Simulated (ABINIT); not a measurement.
# BaO (Fm-3m): a self-consistent loop beyond G0W0, cycle by cycle

Aim: iterate the self-energy on BaO (Fm-3m) and follow the gap from cycle to cycle.

Main program and level: ABINIT 10.8.3; LDA and many-body steps on it, plane waves.

The database entry behind the starting cell differs from later determinations by our own check (about 0.7 % short), so it need not match the best structure at ambient conditions.

## Step 1: Starting point

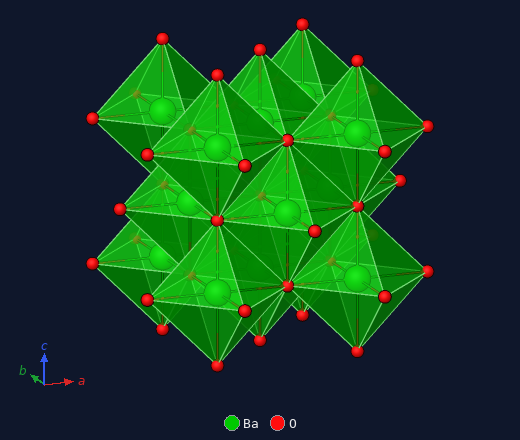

The cell as given, slightly off an axis (barium green, oxygen red). This picture shows the conventional cell, with its axes. Some periodic images of atoms are drawn too.

The cell and positions come from the Crystallography Open Database and are kept as given unless a step says otherwise. Spin-orbit coupling is left out unless a step names it.

## Step 2: Empty states on the mesh, 4×4×4 mesh, 50 bands

This step: ABINIT 10.8.3; DFT, LDA, plane waves, norm-conserving pseudopotentials.

The sums over transitions need many empty states on a uniform mesh; this step solves for them.

File run.abi:

```
acell 3*1.0 Angstrom
rprim 
  -0.000000000000 2.750000000000 2.750000000000
  2.750000000000 -0.000000000000 2.750000000000
  2.750000000000 2.750000000000 -0.000000000000
ntypat 2
znucl 56 8
natom 2
typat 1 2
xred 
  0.000000000000 0.000000000000 0.000000000000
  0.500000000000 0.500000000000 0.500000000000
pp_dirpath "pseudos"
pseudos "Ba.upf, O.upf"
ecut 36
ngkpt 4 4 4
nshiftk 1
shiftk 0 0 0
kptopt 1
chksymbreak 0
iscf -2
irdden 1
istwfk *1
nband 50
nbdbuf 4
tolwfr 1e-09
nstep 60
prtvol 0
indata_prefix "in"
outdata_prefix "out"
tmpdata_prefix "tmp"
```

Command:

```bash
$ OMP_NUM_THREADS=1 mpirun -n 4 abinit run.abi > log
```

Numbers of over 12 decimals in the logs are rounded to 6 here.

Output:

```text
.Version 10.8.3 of ABINIT. v10.8.2 released Aug 2026.

 Symmetries : space group Fm -3 m (#225); Bravais cF (face-center cubic)
[... echo of the input left out ...]
== DATASET  1 ==================================================================
-   mpi_nproc: 4, omp_nthreads: 1 (-1 if OMP is not activated)

--- !DatasetInfo
iteration_state: {dtset: 1, }
dimensions: {natom: 2, nkpt: 8, mband: 50, nsppol: 1, nspinor: 1, nspden: 1, mpw: 2914, }
cutoff_energies: {ecut:  36.0, pawecutdg:  -1.0, }
[...]
1.51580    1.55180    1.55180    1.55180    1.69353    1.69850    1.69850    1.69850
   1.78107    1.78107    1.78107    1.80751    1.80751    1.80751    1.87754    1.87754
   1.87754    1.94161
 prteigrs : prtvol=0 or 1, do not print more k-points.

== END DATASET(S) ==============================================================
================================================================================

 -outvars: echo values of variables after computation  --------
            nband          50
             nkpt           8
          spgroup         225
 [... the other variables as echoed above ...]

 Calculation completed.
```

It took 7.3 s on 4 MPI ranks of Arm Neoverse V1, shared host; peak memory 0.26 GiB.

This step gave:

* gap: 1.801 eV
* k of the valence top: 0.5, 0.5, 0
* k of the conduction bottom: 0.5, 0.5, 0
* least direct gap: 1.801 eV
* k points computed: 8
* lowest point of the top converged band, above the valence top: 43.74 eV

On this mesh the gap is 1.801 eV.

The density comes from a self-consistent run that is not shown.

## Step 3: Screening, 4×4×4 mesh, 46 bands, screening to 106.1 eV

The RPA dielectric matrix is built and inverted for each q.

This step: RPA screening on LDA, plane waves, norm-conserving pseudopotentials.

Edit run.abi of step 2 so:

```diff
@@ -20,10 +20,11 @@
 chksymbreak 0
-iscf -2
-irdden 1
 istwfk *1
-nband 50
-nbdbuf 4
-tolwfr 1e-09
-nstep 60
-prtvol 0
+occopt 1
+irdwfk 1
+optdriver 3
+nband 46
+ecuteps 3.9
+inclvkb 2
+awtr 1
+symchi 1
 indata_prefix "in"
```

Output:

```text
.Version 10.8.3 of ABINIT. v10.8.2 released Aug 2026.

 Symmetries : space group Fm -3 m (#225); Bravais cF (face-center cubic)
[... echo of the input left out ...]
== DATASET  1 ==================================================================
-   mpi_nproc: 4, omp_nthreads: 1 (-1 if OMP is not activated)

--- !DatasetInfo
iteration_state: {dtset: 1, }
dimensions: {natom: 2, nkpt: 8, mband: 46, nsppol: 1, nspinor: 1, nspden: 1, mpw: 2914, }
cutoff_energies: {ecut:  36.0, pawecutdg:  -1.0, }
electrons: {nelect:   1.60000000E+01, charge:   0.00000000E+00, occopt:   1.00000000E+00, tsmear:   1.00000000E-02, }

 SCREENING: Calculation of the susceptibility and dielectric matrices

 Based on a program developped by R.W. Godby, V. Olevano, G. Onida, and L. Reining.
 Incorporated in ABINIT by V. Olevano, G.-M. Rignanese, and M. Torrent.
.Using double precision arithmetic ; gwpc =  8

[... cell and pseudopotentials left out ...]
--------------------------------------------------------------------------------

 ==== K-mesh for the wavefunctions ====
 Number of points in the irreducible wedge :     8
[... list of points left out ...]
 Together with 48 symmetry operations and time-reversal symmetry
 yields    64 points in the full Brillouin Zone.

 ==== Q-mesh for the screening function ====
 Number of points in the irreducible wedge :     8
[... list of points left out ...]
 Together with 48 symmetry operations and time-reversal symmetry
 yields    64 points in the full Brillouin Zone.

 setmesh: FFT mesh size selected  =    27x   27x   27
          total number of points  =        19683

 vcoul_init : cutoff-mode = AUXILIARY_FUNCTION
 q-points for optical limit:   1
     1)      0.000010    0.000020    0.000030

- screening: taking advantage of time-reversal symmetry
- Maximum band index for partially occupied states nbvw = 8
- Remaining bands to be divided among processors   nbcw = 38
- Number of bands treated by each node ~9

 Number of electrons calculated from density =   16.0000; Expected =   16.0000
 average of density, n =  0.057003
 r_s =    1.6119
 omega_plasma =   23.0305 [eV]

 calculating chi0 at frequencies [eV] :
  1    0.000000E+00    0.000000E+00
  2    0.000000E+00    2.303049E+01

--------------------------------------------------------------------------------
  q-point number  1        q = ( 0.000000, 0.000000, 0.000000) [r.l.u.]
--------------------------------------------------------------------------------
[... chi0 elements left out ...]
 For q-point:  0.000010 0.000020 0.000030
  dielectric constant =   4.3451
  dielectric constant without local fields =   4.8199

  Average fulfillment of the sum rule on Im[epsilon] for q-point    1 :     60.02  [%]
[... wings left out ...]
  q-point number  2        q = ( 0.250000, 0.000000, 0.000000) [r.l.u.]
--------------------------------------------------------------------------------
[... chi0 elements left out ...]
  Average fulfillment of the sum rule on Im[epsilon] for q-point    2 :     80.40  [%]

 [... 6 further q-points ...]
```

Elapsed: 7.4 s, on 4 MPI ranks; peak memory 0.51 GiB.

This step gave:

```yaml
eps_infinity_with_local_fields_on_this_mesh_along_the_program_s_q_direction: 4.345
the_same_without_local_fields: 4.820
plasma_frequency: 23.03 eV
plane_waves_in_the_screening_matrix: 113
```

Local fields lower ε∞ by 10 %. On a Γ-centred mesh this coarse the value itself is usually too large, while a short band sum pulls it down.

## Step 4: G0W0

The self-energy is evaluated for the states that the input lists, and the levels follow from it, in one-shot runs by the linearised quasiparticle equation.

This step: G0W0 on LDA, plane waves, norm-conserving pseudopotentials.

Edit run.abi of step 3 so:

```diff
@@ -23,8 +23,17 @@
 irdwfk 1
-optdriver 3
+optdriver 4
 nband 46
+gwcalctyp 0
+ecutsigx 36
+symsigma 1
+nkptgw 2
+kptgw 
+  0.5000000000 0.5000000000 0.0000000000
+  0.0000000000 0.0000000000 0.0000000000
+bdgw 
+  6 10
+  6 12
 ecuteps 3.9
-inclvkb 2
-awtr 1
-symchi 1
+irdscr 1
+ppmodel 1
 indata_prefix "in"
```

Output:

```text
.Version 10.8.3 of ABINIT. v10.8.2 released Aug 2026.

 Symmetries : space group Fm -3 m (#225); Bravais cF (face-center cubic)
[... echo of the input left out ...]
== DATASET  1 ==================================================================
-   mpi_nproc: 4, omp_nthreads: 1 (-1 if OMP is not activated)

--- !DatasetInfo
iteration_state: {dtset: 1, }
dimensions: {natom: 2, nkpt: 8, mband: 46, nsppol: 1, nspinor: 1, nspden: 1, mpw: 2914, }
cutoff_energies: {ecut:  36.0, pawecutdg:  -1.0, }
electrons: {nelect:   1.60000000E+01, charge:   0.00000000E+00, occopt:   1.00000000E+00, tsmear:   1.00000000E-02, }

 SIGMA: Calculation of the GW corrections

 Based on a program developped by R.W. Godby, V. Olevano, G. Onida, and L. Reining.
 Incorporated in ABINIT by V. Olevano, G.-M. Rignanese, and M. Torrent.
.Using double precision arithmetic ; gwpc =  8

[... cell and pseudopotentials left out ...]
--------------------------------------------------------------------------------

 ==== K-mesh for the wavefunctions ====
 Number of points in the irreducible wedge :     8
[... list of points left out ...]
 Together with 48 symmetry operations and time-reversal symmetry
 yields    64 points in the full Brillouin Zone.

 ==== Q-mesh for screening function ====
 Number of points in the irreducible wedge :     8
[... list of points left out ...]
 Together with 48 symmetry operations and time-reversal symmetry
 yields    64 points in the full Brillouin Zone.

 vcoul_init : cutoff-mode = AUXILIARY_FUNCTION
 q-points for optical limit:   1
     1)      0.000010    0.000020    0.000030
 setmesh: FFT mesh size selected  =    40x   40x   40
          total number of points  =        64000

 Number of electrons calculated from density =   16.0000; Expected =   16.0000
 average of density, n =  0.057003
 r_s =    1.6119
 omega_plasma =   23.0305 [eV]

 === KS Band Gaps ===
  >>>> For spin  1
   Minimum direct gap =   1.8012 [eV], located at k-point      :   0.5000  0.5000  0.0000
   Fundamental gap    =   1.8012 [eV], Top of valence bands at :   0.5000  0.5000  0.0000
                                       Bottom of conduction at :   0.5000  0.5000  0.0000
 SIGMA fundamental parameters:
 PLASMON POLE MODEL  1
 number of plane-waves for SigmaX                 2891
 number of plane-waves for SigmaC and W            113
 number of plane-waves for wavefunctions          2891
 number of bands                                    46
 number of independent spin polarizations            1
 number of spinorial components                      1
 number of k-points in IBZ                           8
 number of q-points in IBZ                           8
 number of symmetry operations                      48
 number of k-points in BZ                           64
 number of q-points in BZ                           64
 number of frequencies for dSigma/dE                 9
 frequency step for dSigma/dE [eV]                0.25
 number of omega for Sigma on real axis              0
 max omega for Sigma on real axis  [eV]           0.00
 zcut for avoiding poles [eV]                     0.10

 EPSILON^-1 parameters (SCR file):
 dimension of the eps^-1 matrix on file            113
 dimension of the eps^-1 matrix used               113
 number of plane-waves for wavefunctions          2891
 number of bands                                    46
 number of q-points in IBZ                           8
 number of frequencies                               2
 number of real frequencies                          1
 number of imag frequencies                          1

 matrix elements of self-energy operator (all in [eV])

 Perturbative Calculation

--- !SelfEnergy_ee
iteration_state: {dtset: 1, }
kpoint     : [   0.500,    0.500,    0.000, ]
spin       : 1
KS_gap     :    1.801
QP_gap     :    3.094
Delta_QP_KS:    1.292
data: !SigmaeeData |
     Band     E0 <VxcDFT>   SigX SigC(E0)      Z dSigC/dE  Sig(E)    E-E0       E
        6   5.226 -18.429 -23.463   4.606   0.770  -0.298 -18.759  -0.329   4.897
        7   5.226 -18.429 -23.463   4.606   0.770  -0.298 -18.759  -0.329   4.897
        8   5.446 -18.417 -23.293   4.442   0.775  -0.290 -18.753  -0.336   5.110
        9   7.248  -9.085  -4.483  -3.472   0.847  -0.181  -8.128   0.956   8.204
       10  11.511 -11.877  -6.696  -3.636   0.837  -0.195 -10.585   1.293  12.804

--- !SelfEnergy_ee
iteration_state: {dtset: 1, }
kpoint     : [   0.000,    0.000,    0.000, ]
spin       : 1
KS_gap     :    3.878
QP_gap     :    5.200
Delta_QP_KS:    1.322
data: !SigmaeeData |
     Band     E0 <VxcDFT>   SigX SigC(E0)      Z dSigC/dE  Sig(E)    E-E0       E
        6   4.993 -18.277 -23.455   4.728   0.768  -0.302 -18.623  -0.346   4.647
[...]
10  10.087 -10.115  -4.929  -3.749   0.842  -0.188  -8.904   1.210  11.297
       11  10.087 -10.115  -4.929  -3.749   0.842  -0.188  -8.904   1.210  11.297
       12  10.087 -10.115  -4.929  -3.749   0.842  -0.188  -8.904   1.210  11.297

== END DATASET(S) ==============================================================
================================================================================

 -outvars: echo values of variables after computation  --------
           etotal      0.0000000000E+00
            nband          46
             nkpt           8
          spgroup         225
 [... the other variables as echoed above ...]

 Calculation completed.
```

Wall time 3.9 s (4 MPI ranks); peak memory 0.54 GiB; 15 s of CPU time.

Numbers from this step:

```yaml
g0w0_gap_on_the_points_computed: 3.094 eV
starting_gap_on_the_mesh: 1.801 eV
k_of_the_valence_top: 0.5, 0.5, 0
k_of_the_conduction_bottom: 0.5, 0.5, 0
z_at_the_valence_top: 0.775
z_at_the_conduction_bottom: 0.847
least_direct_g0w0_gap_on_the_computed_points: 3.094 eV
```

The gap on the mesh goes from 1.80 eV to 3.09 eV, a correction of +1.29 eV.

## Step 5: evGW0, cycle 1

This step: evGW0 on LDA, plane waves, norm-conserving pseudopotentials.

Edit run.abi of step 4 so:

```diff
@@ -25,12 +25,24 @@
 nband 46
-gwcalctyp 0
+gwcalctyp 10
 ecutsigx 36
 symsigma 1
-nkptgw 2
+nkptgw 8
 kptgw 
+  0.0000000000 0.0000000000 0.0000000000
+  0.2500000000 0.0000000000 0.0000000000
+  0.5000000000 0.0000000000 0.0000000000
+  0.2500000000 0.2500000000 0.0000000000
+  0.5000000000 0.2500000000 0.0000000000
+  -0.2500000000 0.2500000000 0.0000000000
   0.5000000000 0.5000000000 0.0000000000
-  0.0000000000 0.0000000000 0.0000000000
+  -0.2500000000 0.5000000000 0.2500000000
 bdgw 
-  6 10
-  6 12
+  1 12
+  1 12
+  1 12
+  1 12
+  1 12
+  1 12
+  1 12
+  1 12
 ecuteps 3.9
```

Output:

```text
.Version 10.8.3 of ABINIT. v10.8.2 released Aug 2026.

 Symmetries : space group Fm -3 m (#225); Bravais cF (face-center cubic)
[... echo of the input left out ...]
== DATASET  1 ==================================================================
-   mpi_nproc: 4, omp_nthreads: 1 (-1 if OMP is not activated)

--- !DatasetInfo
iteration_state: {dtset: 1, }
dimensions: {natom: 2, nkpt: 8, mband: 46, nsppol: 1, nspinor: 1, nspden: 1, mpw: 2914, }
cutoff_energies: {ecut:  36.0, pawecutdg:  -1.0, }
electrons: {nelect:   1.60000000E+01, charge:   0.00000000E+00, occopt:   1.00000000E+00, tsmear:   1.00000000E-02, }

 SIGMA: Calculation of the GW corrections

 Based on a program developped by R.W. Godby, V. Olevano, G. Onida, and L. Reining.
 Incorporated in ABINIT by V. Olevano, G.-M. Rignanese, and M. Torrent.
.Using double precision arithmetic ; gwpc =  8

[... cell and pseudopotentials left out ...]
--------------------------------------------------------------------------------

 ==== K-mesh for the wavefunctions ====
 Number of points in the irreducible wedge :     8
[... list of points left out ...]
 Together with 48 symmetry operations and time-reversal symmetry
 yields    64 points in the full Brillouin Zone.

 ==== Q-mesh for screening function ====
 Number of points in the irreducible wedge :     8
[... list of points left out ...]
 Together with 48 symmetry operations and time-reversal symmetry
 yields    64 points in the full Brillouin Zone.

 vcoul_init : cutoff-mode = AUXILIARY_FUNCTION
 q-points for optical limit:   1
     1)      0.000010    0.000020    0.000030
 setmesh: FFT mesh size selected  =    40x   40x   40
          total number of points  =        64000

 Number of electrons calculated from density =   16.0000; Expected =   16.0000
[...]
QP_gap     :    3.094
Delta_QP_KS:    1.292
data: !SigmaeeData |
     Band     E_DFT   <VxcDFT>   E(N-1)  <Hhartree>   SigX  SigC[E(N-1)]    Z     dSigC/dE  Sig[E(N)]  DeltaE  E(N)_pert E(N)_diago
[...]
--- !SelfEnergy_ee
iteration_state: {dtset: 1, }
kpoint     : [  -0.250,    0.500,    0.250, ]
spin       : 1
KS_gap     :    4.722
QP_gap     :    6.239
Delta_QP_KS:    1.517
data: !SigmaeeData |
     Band     E_DFT   <VxcDFT>   E(N-1)  <Hhartree>   SigX  SigC[E(N-1)]    Z     dSigC/dE  Sig[E(N)]  DeltaE  E(N)_pert E(N)_diago
[...]
11    12.422   -12.152    12.422    24.574    -6.781    -3.731     0.835    -0.197   -10.781     1.371    13.793    14.063
       12    15.366   -14.374    15.366    29.740    -8.230    -4.001     0.809    -0.235   -12.639     1.735    17.101    17.509

 New Fermi energy :        2.460402E-01 Ha ,    6.695094E+00 eV
 New Exchange energy :    -6.617788E+00 Ha ,   -1.800792E+02 eV

 === QP Band Gaps ===
  >>>> For spin  1
   Minimum direct gap =   3.3644 [eV], located at k-point      :   0.5000  0.5000  0.0000
   Fundamental gap    =   3.3644 [eV], Top of valence bands at :   0.5000  0.5000  0.0000
                                       Bottom of conduction at :   0.5000  0.5000  0.0000

 writing QP data on file : out_QPS

 Convergence of QP corrections
 >>>>> For spin  1 <<<<<
.  kptgw no:  1; Maximum DeltaE = (  -1.302   0.001) for band index:  4
.  kptgw no:  2; Maximum DeltaE = (  -1.315   0.000) for band index:  3
.  kptgw no:  3; Maximum DeltaE = (   1.473   0.000) for band index: 10
[...]
.  kptgw no:  7; Maximum DeltaE = (   1.565   0.003) for band index: 11
.  kptgw no:  8; Maximum DeltaE = (   1.735  -0.000) for band index: 12

== END DATASET(S) ==============================================================
================================================================================

 -outvars: echo values of variables after computation  --------
           etotal      0.0000000000E+00
            nband          46
             nkpt           8
          spgroup         225
 [... the other variables as echoed above ...]

 Calculation completed.
```

Wall time 24 s (4 MPI ranks); peak memory 0.9 GiB; 97 s of CPU time.

This step gave:

```yaml
quasiparticle_gap_on_the_mesh: 3.364 eV
gap_of_the_density_functional_on_the_mesh: 1.801 eV
k_of_the_valence_top: 0.5, 0.5, 0
k_of_the_conduction_bottom: 0.5, 0.5, 0
z_at_the_valence_top: 0.775
z_at_the_conduction_bottom: 0.847
least_direct_quasiparticle_gap_on_the_computed_points: 3.364 eV
```

Against G0W0 in ABINIT (4×4×4 mesh, 46 bands, screening to 106.1 eV, Godby-Needs plasmon pole), the gap moves by +0.270 eV. This first cycle still uses the starting levels; it takes the full correction, at all points of the mesh, and its linearised value is 3.094 eV.

## Step 6: evGW0, cycle 2

The corrected levels of the last cycle go back in.

Edit run.abi of step 5 so:

```diff
@@ -50,2 +50,3 @@
 ppmodel 1
+irdqps 1
 indata_prefix "in"
```

Output:

```text
.Version 10.8.3 of ABINIT. v10.8.2 released Aug 2026.

 Symmetries : space group Fm -3 m (#225); Bravais cF (face-center cubic)
[... echo of the input left out ...]
== DATASET  1 ==================================================================
-   mpi_nproc: 4, omp_nthreads: 1 (-1 if OMP is not activated)

--- !DatasetInfo
iteration_state: {dtset: 1, }
dimensions: {natom: 2, nkpt: 8, mband: 46, nsppol: 1, nspinor: 1, nspden: 1, mpw: 2914, }
cutoff_energies: {ecut:  36.0, pawecutdg:  -1.0, }
[...]
.  kptgw no:  3; Maximum DeltaE = (  -1.199   0.020) for band index:  1
[...]
.  kptgw no:  7; Maximum DeltaE = (  -0.824   0.881) for band index:  1
.  kptgw no:  8; Maximum DeltaE = (  -0.501   0.768) for band index:  1

== END DATASET(S) ==============================================================
================================================================================

 -outvars: echo values of variables after computation  --------
           etotal      0.0000000000E+00
            nband          46
             nkpt           8
          spgroup         225
 [... the other variables as echoed above ...]

 Calculation completed.
```

Wall time 25 s (4 MPI ranks); peak memory 0.9 GiB.

This step gave:

| Property | Result |
| --- | --- |
| quasiparticle gap on the mesh | 3.299 eV |
| gap of the density functional on the mesh | 1.801 eV |
| k of the valence top | 0.5, 0.5, 0 |
| k of the conduction bottom | 0.5, 0.5, 0 |
| least direct quasiparticle gap on the computed points | 3.299 eV |

Against the cycle before, the gap moves by −0.065 eV.

[end of part 1 of 3]

[Paths, hosts, dates, memory and timing lines, banners, echoed tables and standing remarks are left out of the program output.]

[Logs are printed without paths, hosts, clocks, repeated set-up lines and the standing remarks that a program may print on its own settings, such as how far it seeks lower states.]

[Runs of the session that timed out or met a known fault of the program may be left out.]

[Hosts, paths, dates, database ids (printed as entryN), source tags and the programs' standing remarks are cut or masked in the printed files.]

[G0W0 gaps are taken among the corrected bands and points alone; a level outside them can change the order at an edge.]

[Where the unnamed code stands beside ABINIT at settings called matched, ABINIT's density can come from a denser mesh and the files from another edition; pairs whose starting gaps differed by over 0.03 eV were left out, so agreement reads better than it is.]
